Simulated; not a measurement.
**CdS: elastic constants**

How stiff is the crystal, and how unevenly? Runs: cell and atoms relaxed (PAW); elastic constants (PAW); reference run (PAW); in-plane strain -0.02, out-of-plane length and atoms relaxed (PAW); in-plane strain -0.01, out-of-plane length and atoms relaxed (PAW); in-plane strain -0.005, out-of-plane length and atoms relaxed (PAW); in-plane strain +0.005, out-of-plane length and atoms relaxed (PAW); in-plane strain +0.01, out-of-plane length and atoms relaxed (PAW); in-plane strain +0.02, out-of-plane length and atoms relaxed (PAW).

Method: DFT r²SCAN, frozen-core PAW, scalar-relativistic unless said.

## Step 1: The starting structure

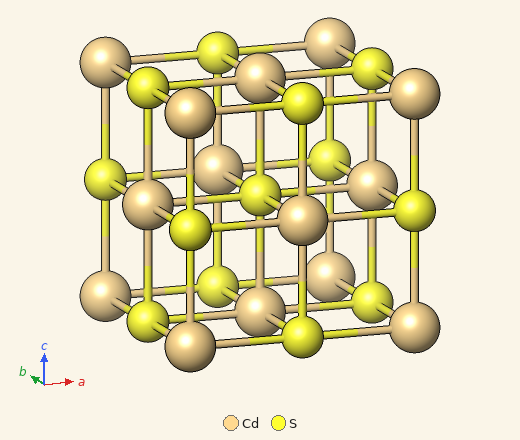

The starting structure, seen slightly off an axis (cadmium orange, sulfur yellow). Atoms on the faces are drawn again on the opposite ones. The cell drawn here is the conventional one.

Structure file:

```cif
data_structure
_symmetry_space_group_name_H-M 'Fm-3m'
_symmetry_Int_Tables_number 225
_cell_length_a 5.5065
_cell_length_b 5.5065
_cell_length_c 5.5065
_cell_angle_alpha 90.000
_cell_angle_beta 90.000
_cell_angle_gamma 90.000
_cell_volume 166.96
loop_
_atom_site_label
_atom_site_type_symbol
_atom_site_symmetry_multiplicity
_atom_site_Wyckoff_symbol
_atom_site_fract_x
_atom_site_fract_y
_atom_site_fract_z
_atom_site_occupancy
Cd1 Cd 4 a 0.00000 0.00000 0.00000 1
S1 S 4 b 0.00000 0.50000 0.00000 1
```

Cartesian axes are those of the input's lattice vectors. The structure goes back to a database entry.

## Step 2: Cell and atoms relaxed, PAW

Input file input.yaml:

```yaml
crystal:
  lattice:
    - [2.753244, 2.753244, 0.0]
    - [-2.753244, 2.753244, 0.0]
    - [0.0, 2.753244, 2.753244]
  atoms:
    - { symbol: Cd, position: [0.0, 0.0, 0.0] }
    - { symbol: S, position: [0.5, 0.5, 0.0] }
kpoints:
  mp_grid: { grid: [12, 12, 12] }
scf:
  occupations: { method: fermi_dirac, width: 0.1 }
hamiltonian:
  xc: r2scan
  pseudopotentials: { kind: paw }
relax:
  f_tol: 0.002
  max_steps: 80
  cell: {}
output:
  forces: true
  stress: true
  write_density: true
  write_potential: true
  elf: true
  volumetric_format: npy
```

Started as:

```sh
$ dft run input.yaml --threads 1 --pin off --max-ram 3072MiB --backend cpu --events-out ev --progress --plain --runs-dir out
```

Output, shortened:

```text
[...]
Pseudopotentials: kind: paw
Pseudopotential: Cd, paw, valence charge 20, recommended cutoff 500 eV (meta_gga), Cd.paw
Pseudopotential: S, paw, valence charge 6, recommended cutoff 500 eV (meta_gga), S.paw
Functional definition: r2SCAN
[...]
Crystal: 2 atoms, lattice volume = 41.741 Å³
Basis set: ecut = 500 eV, 1067 PW (Γ), exchange–correlation on 120×120×120 points (64 copies of the dense FFT grid, shifted against one another)
Bands: 17, of which v1, the nominal top of the filled ones, is band 13 counted from 1 (12 counted from 0)
Symmetry: 48 space group operations
Space group: Fm-3m (ITA 225), of the structure as read, at distance tolerance 3.5e-5 Å
k-points: 72 of 1728
[...]
relax step   1: F+E_penalty+E_count = -9175.44671901 eV  Δ(F+E_penalty+E_count) = +0.000e0 eV  max|allowed force component| = 9.203e-31 eV/Å  Δτ_max = 0.0000 Å  P = -2.235 GPa  Ω = 41.741 Å³  (6 SCF iters, dr2 threshold 1.00e-7 eV, accepted)
[...]
relax step   2: F+E_penalty+E_count = -9175.45229337 eV  Δ(F+E_penalty+E_count) = -5.574e-3 eV  max|allowed force component| = 1.315e-31 eV/Å  Δτ_max = 0.0000 Å  P = +1.617 GPa  Ω = 39.799 Å³  energy of the carried Pulay correction = +7.887e-4 eV  (7 SCF iters, dr2 threshold 2.00e-7 eV, accepted)
[...]
SCF iter   6: F=-9175.455692 eV  HF=-9175.455692 eV  |F-HF|=4.69e-8  |Δ(HF+E_count)|=   5.39e-8  Δρ=1.49e-5  dr2=8.28e-8  dr2_τ=1.96e-9  ethr=7.69e-10  ⟨swp⟩=7.2  Hψ=6170  notcnv=0
[...]
```

## Step 3: More of the same log: cell and atoms relaxed by PAW

The log, continued:

```text
relax step   3: F+E_penalty+E_count = -9175.45569205 eV  Δ(F+E_penalty+E_count) = -3.399e-3 eV  max|allowed force component| = 1.052e-30 eV/Å  Δτ_max = 0.0000 Å  P = -0.080 GPa  Ω = 40.592 Å³  energy of the carried Pulay correction = +4.622e-4 eV  (6 SCF iters, dr2 threshold 2.00e-7 eV, accepted)
Crystal: 2 atoms, lattice volume = 40.554 Å³
iter 1 solved again at ethr=1.88e-9 eV; its pass at ethr=3.10e-3 eV (dr2=4.90e-7 eV) is discarded
SCF iter   1: F=—  HF=-9175.455691 eV  |F-HF|=—  |Δ(HF+E_count)|=         —  Δρ=3.29e-5  dr2=3.07e-7  dr2_τ=2.31e-5  ethr=1.88e-9  ⟨swp⟩=2.0  Hψ=6941  notcnv=0
preconditioner: auto → none  [insulator: Δε(μ)=0.751 eV  Ē_g=13.321 eV  σ=0.100 eV  W_gap=0.87  n_scr=14 (ndim 8)  ℏωp=24.7 eV  f_vac=0.004  D(μ)=0.01/eV (n_scr^D=0)  ε∞_Penn≈4.4]
SCF iter   2: F=—  HF=-9175.455718 eV  |F-HF|=—  |Δ(HF+E_count)|=   2.66e-5  Δρ=3.27e-5  dr2=5.27e-7  dr2_τ=1.47e-8  ethr=1.18e-9  ⟨swp⟩=2.6  Hψ=2209  notcnv=0
SCF iter   3: F=—  HF=-9175.455718 eV  |F-HF|=—  |Δ(HF+E_count)|=   1.14e-7  Δρ=1.00e-5  dr2=1.96e-8  dr2_τ=9.22e-9  ethr=1.18e-9  ⟨swp⟩=2.0  Hψ=1876  notcnv=0
SCF iter   4: F=-9175.455718 eV  HF=-9175.455718 eV  |F-HF|=2.00e-10  |Δ(HF+E_count)|=   6.41e-9  Δρ=3.99e-6  dr2=2.48e-9  dr2_τ=3.68e-10  ethr=6.22e-11  ⟨swp⟩=6.8  Hψ=6000  notcnv=0
SCF 4 converged in 4 iterations: F = -9175.455718 eV  dr2 = 2.48e-9
relax step   4: F+E_penalty+E_count = -9175.45571772 eV  Δ(F+E_penalty+E_count) = -2.567e-5 eV  max|allowed force component| = 4.273e-31 eV/Å  Δτ_max = 0.0000 Å  P = -0.003 GPa  Ω = 40.554 Å³  energy of the carried Pulay correction = +4.778e-4 eV  (4 SCF iters, dr2 threshold 1.62e-8 eV, accepted)
Initial wavefunctions: pseudopotential atomic-orbital guess (no wavefunctions were taken with the density)
iter 1 solved again at ethr=1.86e-8 eV; its pass at ethr=3.10e-3 eV (dr2=4.83e-6 eV) is discarded
SCF iter   1: F=—  HF=-9175.455286 eV  |F-HF|=—  |Δ(HF+E_count)|=         —  Δρ=5.48e-5  dr2=1.50e-7  dr2_τ=1.88e-6  ethr=1.86e-8  ⟨swp⟩=3.0  Hψ=9225  notcnv=0
preconditioner: auto → none  [insulator: Δε(μ)=0.753 eV  Ē_g=13.320 eV  σ=0.100 eV  W_gap=0.87  n_scr=14 (ndim 8)  ℏωp=24.7 eV  f_vac=0.004  D(μ)=0.01/eV (n_scr^D=0)  ε∞_Penn≈4.4]
SCF iter   2: F=—  HF=-9175.455275 eV  |F-HF|=—  |Δ(HF+E_count)|=   1.05e-5  Δρ=2.67e-5  dr2=3.60e-8  dr2_τ=5.43e-8  ethr=5.77e-10  ⟨swp⟩=2.7  Hψ=2048  notcnv=0
SCF iter   3: F=—  HF=-9175.455275 eV  |F-HF|=—  |Δ(HF+E_count)|=   9.92e-8  Δρ=3.69e-6  dr2=3.42e-9  dr2_τ=6.42e-10  ethr=1.38e-10  ⟨swp⟩=2.1  Hψ=1829  notcnv=0
SCF iter   4: F=—  HF=-9175.455275 eV  |F-HF|=—  |Δ(HF+E_count)|=  2.67e-10  Δρ=8.85e-7  dr2=9.53e-11  dr2_τ=6.30e-11  ethr=1.31e-11  ⟨swp⟩=2.0  Hψ=1991  notcnv=0
SCF iter   5: F=—  HF=-9175.455275 eV  |F-HF|=—  |Δ(HF+E_count)|=  2.53e-10  Δρ=2.38e-7  dr2=2.61e-11  dr2_τ=4.07e-12  ethr=1.00e-12  ⟨swp⟩=6.0  Hψ=5196  notcnv=0
SCF iter   6: F=-9175.455275 eV  HF=-9175.455275 eV  |F-HF|=5.46e-12  |Δ(HF+E_count)|=  1.27e-11  Δρ=4.10e-8  dr2=7.22e-13  dr2_τ=3.64e-13  ethr=1.00e-12  ⟨swp⟩=5.1  Hψ=4624  notcnv=0
SCF 5 converged in 6 iterations: F = -9175.455275 eV  dr2 = 7.22e-13
relax step   5: F+E_penalty+E_count = -9175.45527545 eV  Δ(F+E_penalty+E_count) = +4.423e-4 eV  max|allowed force component| = 4.930e-31 eV/Å  Δτ_max = 0.0000 Å  P = -0.013 GPa  Ω = 40.554 Å³  stress off target by 1.32e-2 GPa  SCF on the basis re-selected at this cell (its energy is not comparable with the rows above)  (6 SCF iters)
basis re-selected at this cell: Δ(F+E_penalty+E_count) = +4.423e-4 eV, ΔP = -0.010 GPa vs the last step (what re-selecting the basis moved, of the pressure what is left beyond the Pulay correction that the steps carried, after the strain that the cell walked since its last selection, with what the two solves' SCF thresholds leave and, on support functions, any second-order correction that the steps lacked; it is no measure of the basis error at this ecutwfc). This SCF's stress stands 1.32e-2 GPa from its target on what of the cell is left free (relax.cell.stress_tol is 5.00e-2 GPa) and its largest allowed force component is 4.93e-31 eV/Å (relax.f_tol is 2.00e-3 eV/Å): within both
SCF converged after 6 iterations
Free energy (F): -9175.455275 eV
Harris-Foulkes:  -9175.455275 eV  (|F-HF|=5.46e-12)
Internal energy: -9175.454680 eV  (E = F + TS)
E sigma→0 (E₀):  -9175.454978 eV
Entropy (-TS):   -0.000595 eV (-0.298 meV/atom)
Fermi energy:    10.162860 eV
--- Per-component energies (eV) ---
  E_band       = -463.226862
  E_kinetic    = 612.335362
  E_local      = -3527.164391  (includes V_loc(G=0)·N_el)
  E_nonlocal   = 64.172196
  E_hartree    = 1637.133139
  E_xc         = -260.110999
  E_vxc        = -339.836650  (∫ρ·V_xc dr)
  E_paw        = -4716.883071  (= ΣΔE_a)
  E_vpaw       = -568.330649  (= ΣTr[D̂ρ^β])
  E_aug_tail   = 0.000007  (compensation charges beyond the density's cutoff)
  E_vtau       = 21.330999  (kinetic-family band-sum trace: ∫τ·v_τ [+ j·A + Jᵃ·Aᵃ] dr)
  E_ewald      = -2984.262386
  E_core_change = -0.674537  (= ΣΔE_core)
  E_smearing   = -0.000595  (= −TS)
  E_closure    = 0.000000  (closes the sum)
  Σ components = -9175.455275   (vs F -9175.455275, Δ=0.00e0)
--- Forces (eV/Å), atoms counted from 1 ---
  atom   1  Cd     0.00000000    -0.00000000     0.00000000
  atom   2  S      0.00000000     0.00000000    -0.00000000
  max |Σ_I F_I| component: 5.92e-31 eV/Å
--- Stress (GPa, compression-positive) ---
       -0.013210      -0.000000      -0.000000
       -0.000000      -0.013210       0.000000
       -0.000000       0.000000      -0.013210
  P = ⅓ Tr σ = -0.0132 GPa (-0.132 kbar)
--- Band table (eV; the first three rows and the last of 72) ---
  k-point 0: bands = ["-94.7761", "-54.9453", "-54.9453", "-54.9453", "-3.7289", "1.7032", "1.7032", "1.7032", "1.7074", "1.7074", "8.8196", "8.8196", "8.8196", "11.2064", "19.2807", "19.2807", "19.2807"]
  k-point 1: bands = ["-94.7761", "-54.9454", "-54.9454", "-54.9454", "-3.6474", "1.6545", "1.6928", "1.7146", "1.7155", "1.7155", "8.3329", "8.7373", "8.7373", "11.9785", "18.6527", "19.1556", "19.1556"]
  k-point 2: bands = ["-94.7761", "-54.9457", "-54.9455", "-54.9455", "-3.4309", "1.5535", "1.6647", "1.7345", "1.7529", "1.7529", "7.6038", "8.5002", "8.5002", "13.2863", "17.2331", "17.7317", "19.1184"]
  k-point 71: bands = ["-94.7761", "-54.9465", "-54.9465", "-54.9461", "-2.6581", "1.5510", "1.7061", "1.7061", "1.9726", "2.5147", "6.3149", "6.3149", "6.7979", "13.4920", "17.0290", "17.7824", "17.7824"]
--- Relaxed structure (4 steps of the walk, 4 accepted, 1 SCFs on fresh bases) ---
  F+E_penalty+E_count = -9175.45527545 eV   max|allowed force component| = 4.930e-31 eV/Å   (the final SCF, on the basis selected at the relaxed cell)
  cell:  # Å, volume = 40.5535 Å³
    - [2.726880990350542, 2.726880990350542, 5.6049092361851485e-34]
    - [-2.726880990350542, 2.726880990350542, 6.114446439474708e-34]
    - [-1.2738430082238973e-34, 2.726880990350542, 2.726880990350542]
  atoms:
    - { symbol: Cd, position: [1.4573187304889888e-35, -8.743912382933184e-36, 3.313559160435724e-49] }
    - { symbol: S, position: [0.5, 0.5, -3.4211388289180104e-49] }
```

It took 14 s on 1 thread of Intel Xeon 6975P-C (Granite Rapids), shared host; peak memory 0.55 GiB.

Step by step:

| step | energy from step 1 (eV/cell) | largest force component (eV/Å) | pressure (GPa) | volume (Å³) |
| --- | --- | --- | --- | --- |
| 1 | 0.0000 | 0.0000 | -2.23 | 41.74 |
| 2 | -0.0056 | 0.0000 | 1.62 | 39.80 |
| 3 | -0.0090 | 0.0000 | -0.08 | 40.59 |
| 4 | -0.0090 | 0.0000 | 0.00 | 40.55 |
| 5 | -0.0086 | 0.0000 | -0.01 | 40.55 |

Step 1 is the start. Step 5 repeats the geometry before on a plane-wave basis chosen anew for that cell, so the energy can jump there without any move; the table keeps such jumps.

| input's cell | before | after | change |
| --- | --- | --- | --- |
| a (Å) | 3.894 | 3.856 | -1.0 % |
| b (Å) | 3.894 | 3.856 | -1.0 % |
| c (Å) | 3.894 | 3.856 | -1.0 % |
| volume (Å³/atom) | 20.87 | 20.28 | -2.8 % |

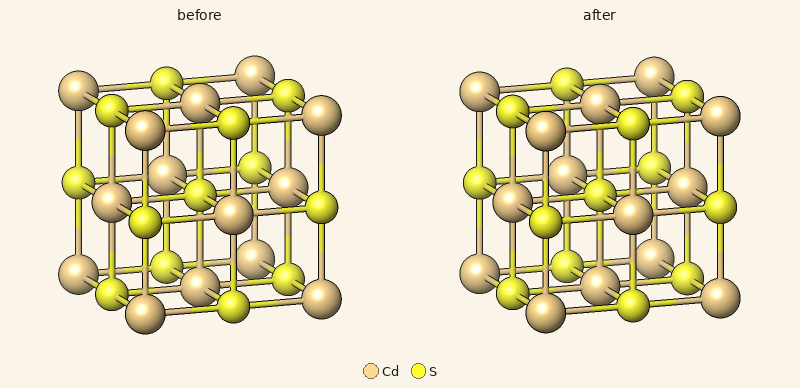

Before and after, at one scale.

(Part 1 of 4 ends here.)
